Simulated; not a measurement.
# TiB₂: electron bands, by element

TiB₂, hexagonal, space group P6/mmm (No. 191); a = 3.029 Å and c = 3.228 Å. Computed with PBE (a plane-wave cutoff of 420 eV and 18 × 18 × 12 k-points). The size of the dots shows how much of each state lies on each element, as shares of the weight projected on atoms.

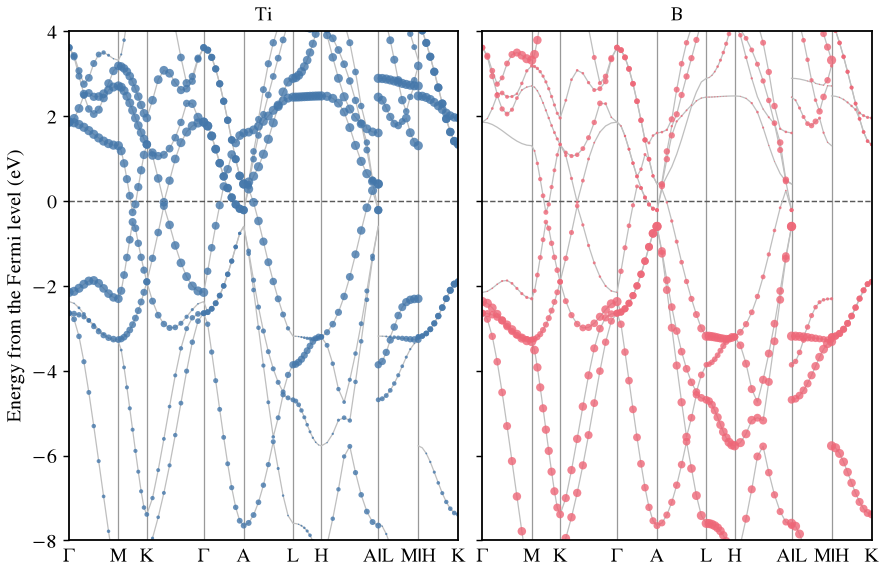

Within 0.3 eV of the Fermi level the states on these lines have 83 % of their weight on Ti and 17 % on B.

Measured cost: 9.8 s on 2 threads of AMD EPYC 7R43 (Zen 3), shared host (SCF, bands and DOS, PBE, TiB2, 3 atoms, k-mesh 18×18×12, cutoff 420 eV, dense mesh 24×24×20).
